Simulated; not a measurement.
CuI: single-point calculation

CuI (2 atoms in the cell), computed with DFT PBE, scalar-relativistic, plane waves, PAW, no spin polarisation.

The structure derives from an entry of the Crystallography Open Database. It belongs to a series of runs on one base structure; here: ratio of the length along z to the lengths across it x 0.78, volume and fractional coordinates fixed.

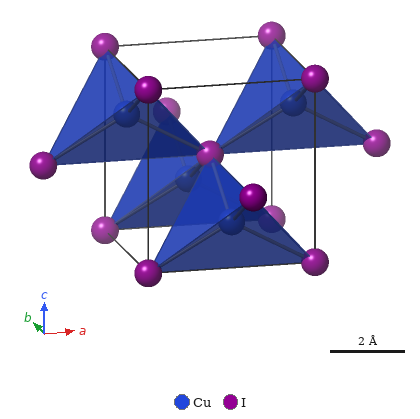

*The structure (polyhedral view of the cell 2 times as large as that of the calculation, set on its symmetry axes, seen slightly off an axis; polyhedra are completed across the faces of the cell). An atom can appear more than once, as a periodic image.*

Summary:

| quantity | value |
| --- | --- |
| outcome | converged |
| space group (tolerance 0.01 Å) | I-4m2 (119) |
| electrons treated | 36 |
| free energy | −14138.2677 eV |
| Fermi energy | 8.616 eV |
| gap on the k-point mesh | 0.99 eV |
| pressure | −0.39 GPa |
| largest force (length of the vector) | under 0.001 eV/Å |
| hardware | 1 thread of Arm Neoverse V2, 24 GiB of memory available, shared host |
| wall time | 5.8 s |
| peak memory | 0.37 GiB |

Input file:
```yaml
crystal:
  lattice:
    - [0.0, 3.2932601449, 2.568742913]
    - [3.2932601449, 0.0, 2.568742913]
    - [3.2932601449, 3.2932601449, 0.0]
  atoms:
    - { symbol: Cu, position: [0.75, 0.75, 0.75] }
    - { symbol: I, position: [0.0, 0.0, 0.0] }
basis:
  ecutwfc: 420
kpoints:
  mp_grid: { grid: [8, 8, 8] }
hamiltonian:
  xc: pbe
scf:
  occupations: { method: gaussian, width: 0.05 }
output:
  forces: true
  stress: true
  eigenvalues: true
```

Launch command:
```bash
dft run input.yaml --threads 1 --pin off --max-ram 2560MiB --backend cpu --events-out ev --progress --plain --runs-dir out
```

What the program printed:
```
Engine: dft, aarch64-unknown-linux-gnu
Pseudopotentials: kind: paw
Pseudopotential: Cu, paw, valence charge 19, recommended cutoff 420 eV (normal), Cu.paw
Pseudopotential: I, paw, valence charge 17, recommended cutoff 420 eV (normal), I.paw
Functional definition: PBE
  parameter kappa = 0.804
  parameter beta = 0.06672455060314922
  exchange = pbe_x(kappa = kappa, mu = beta*pi^2/3)
  correlation = pbe_c(beta = beta)
Crystal: 2 atoms, lattice volume = 55.719 Å³
Basis set: ecut = 420 eV, 1057 PW (Γ), exchange–correlation on 60×60×64 points (8 copies of the dense FFT grid, shifted against one another)
Bands: 22, of which v1, the nominal top of the filled ones, is band 18 counted from 1 (17 counted from 0)
Symmetry: 8 space group operations
Space group: I-4m2 (ITA 119), of the structure as read, at distance tolerance 3.8e-5 Å
k-points: 59 of 512 (time reversal used)
Non-local potential: Cu, projectors of the file, l = 0: 3, l = 1: 2, l = 2: 3, l = 3: 1
Non-local potential: I, projectors of the file, l = 0: 2, l = 1: 2, l = 2: 2, l = 3: 2
PAW form: soft (Blöchl's): semilocal exchange-correlation on the pseudo side does not see the compensation charge
PAW one-centre angular grid: Cu, 590 points (default); XC on 64 Gauss nodes
PAW one-centre angular grid: I, 590 points (default); XC on 64 Gauss nodes
Initial density: superposition of atomic densities (neutral atoms: chi_scale 0, normalization atom), corrected by the library's trained network
Initial wavefunctions: pseudopotential atomic-orbital guess
Functional: x = pbe(κ = 0.804, μ = 0.2195149727645171), c = pbe(β = 0.06672455060314922)
SCF iter   1: F=—  HF=-14138.268255 eV  |F-HF|=—  |Δ(HF+E_count)|=         —  Δρ=2.08e-3  dr2=2.03e-3  ethr=1.77e-3  ⟨swp⟩=6.2  Hψ=6389  notcnv=0
preconditioner: auto → none  [insulator: Δε(μ)=1.002 eV  Ē_g=8.840 eV  σ=0.050 eV  W_gap=1.00  n_scr=14 (ndim 8)  ℏωp=21.1 eV  f_vac=0.159  D(μ)=0.00/eV (n_scr^D=0)  ε∞_Penn≈6.7]
SCF iter   2: F=—  HF=-14138.268709 eV  |F-HF|=—  |Δ(HF+E_count)|=   4.54e-4  Δρ=3.52e-3  dr2=4.25e-3  ethr=5.64e-6  ⟨swp⟩=2.1  Hψ=3024  notcnv=0
SCF iter   3: F=—  HF=-14138.267713 eV  |F-HF|=—  |Δ(HF+E_count)|=   9.97e-4  Δρ=2.56e-4  dr2=2.56e-5  ethr=5.64e-6  ⟨swp⟩=2.1  Hψ=2219  notcnv=0
SCF iter   4: F=—  HF=-14138.267738 eV  |F-HF|=—  |Δ(HF+E_count)|=   2.52e-5  Δρ=8.01e-5  dr2=1.34e-6  ethr=7.10e-8  ⟨swp⟩=2.0  Hψ=1789  notcnv=0
SCF iter   5: F=—  HF=-14138.267743 eV  |F-HF|=—  |Δ(HF+E_count)|=   4.90e-6  Δρ=2.22e-5  dr2=1.57e-7  ethr=3.72e-9  ⟨swp⟩=2.0  Hψ=1829  notcnv=0
SCF iter   6: F=-14138.267743 eV  HF=-14138.267743 eV  |F-HF|=6.92e-9  |Δ(HF+E_count)|=   1.93e-7  Δρ=5.57e-6  dr2=1.38e-8  ethr=2.78e-10  ⟨swp⟩=6.8  Hψ=5934  notcnv=0
SCF 1 converged in 6 iterations: F = -14138.267743 eV  dr2 = 1.38e-8
  greatest PAW one-centre occupation: 1.000 electrons in one spin orbital (limit 2), on the Cu atom at site 0 (counted from 0), in its partial waves of l = 0
```

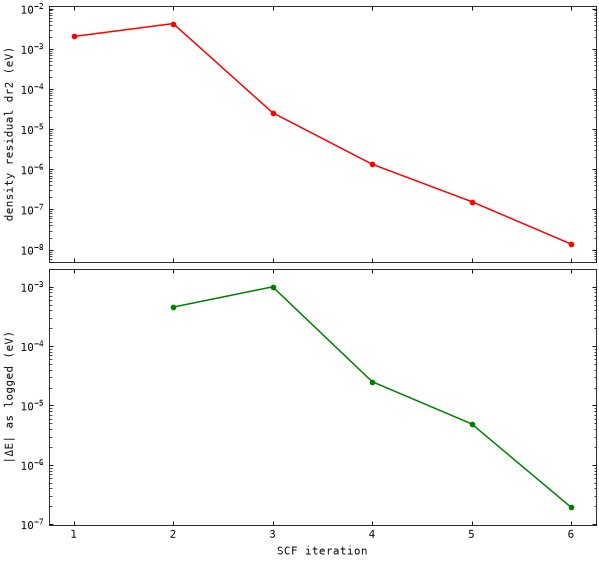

*Convergence of the self-consistent field: density residual dr2 and size of the energy change against the SCF iteration.*

The residual comes down, with one marked jump up, by a factor of about 2, at step 2.

```
SCF converged after 6 iterations
Free energy (F): -14138.267743 eV
Harris-Foulkes:  -14138.267743 eV  (|F-HF|=6.92e-9)
Internal energy: -14138.267743 eV  (E = F + TS)
E sigma→0 (E₀):  -14138.267743 eV
Fermi energy:    8.616393 eV
--- Per-component energies (eV) ---
  E_band       = -865.309962
  E_kinetic    = 489.154515
  E_local      = -7550.764843  (includes V_loc(G=0)·N_el)
  E_nonlocal   = 314.465133
  E_hartree    = 3508.249320
  E_xc         = -214.927517
  E_vxc        = -240.609691  (∫ρ·V_xc dr)
  E_paw        = -6493.085640  (= ΣΔE_a)
  E_vpaw       = -894.062478  (= ΣTr[D̂ρ^β])
  E_aug_tail   = 0.000258  (compensation charges beyond the density's cutoff)
  E_ewald      = -4191.358968
  E_smearing   = -0.000000  (= −TS)
  E_closure    = -0.000000  (closes the sum)
  Σ components = -14138.267743   (vs F -14138.267743, Δ=0.00e0)
--- Forces (eV/Å), atoms counted from 1 ---
  atom   1  Cu    -0.00000000     0.00000000    -0.00000000
  atom   2  I     -0.00000000    -0.00000000    -0.00000000
  max |Σ_I F_I| component: 6.59e-17 eV/Å
--- Stress (GPa, compression-positive) ---
       -1.390926      -0.000000       0.000000
        0.000000      -1.390926       0.000000
       -0.000000       0.000000       1.601577
  P = ⅓ Tr σ = -0.3934 GPa (-3.934 kbar)
--- Band table (eV; the first three rows and the last of 59) ---
  k-point 0: bands = ["-103.2713", "-60.7085", "-60.6766", "-60.6766", "-37.5536", "-37.5495", "-37.5223", "-37.5223", "-37.5089", "-5.7982", "4.6339", "4.6339", "4.8187", "6.2652", "6.4204", "7.9034", "7.9034", "8.1221", "9.1106", "13.3198", "13.3198", "13.5862"]
  k-point 1: bands = ["-103.2713", "-60.7085", "-60.6766", "-60.6766", "-37.5537", "-37.5495", "-37.5223", "-37.5223", "-37.5089", "-5.7234", "4.3519", "4.5891", "4.8013", "6.2729", "6.4135", "7.3770", "7.7995", "8.0091", "9.8549", "12.9487", "13.3752", "13.8292"]
  k-point 2: bands = ["-103.2713", "-60.7085", "-60.6766", "-60.6766", "-37.5537", "-37.5493", "-37.5222", "-37.5221", "-37.5089", "-5.5317", "3.6165", "4.4775", "4.8506", "6.3094", "6.3998", "6.8215", "7.5694", "7.8428", "10.2910", "13.0877", "13.2275", "14.7264"]
  k-point 58: bands = ["-103.2714", "-60.7086", "-60.6767", "-60.6767", "-37.5541", "-37.5488", "-37.5214", "-37.5214", "-37.5092", "-4.8930", "3.2963", "3.9064", "3.9064", "6.4605", "6.5124", "6.5666", "6.6520", "6.6520", "9.8435", "10.4654", "17.7615", "17.7615"]
```

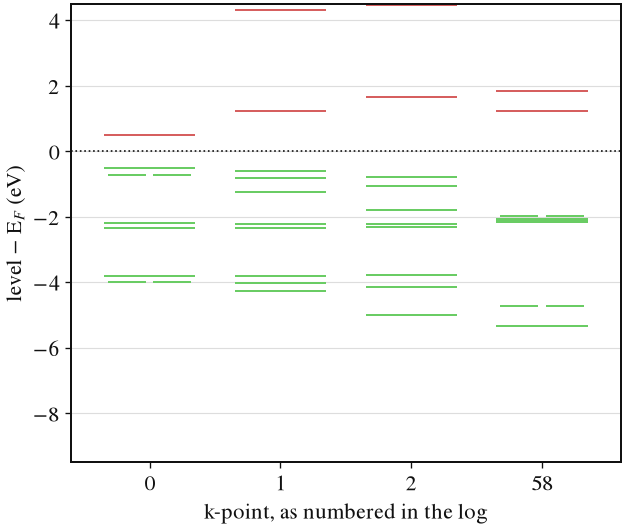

*Kohn–Sham levels near the Fermi level (dotted) at the few k-points that the log prints; levels within 0.02 eV of each other stand side by side.*

Among these points the highest filled and lowest empty levels are 0.99 eV apart, which is the gap on the mesh.
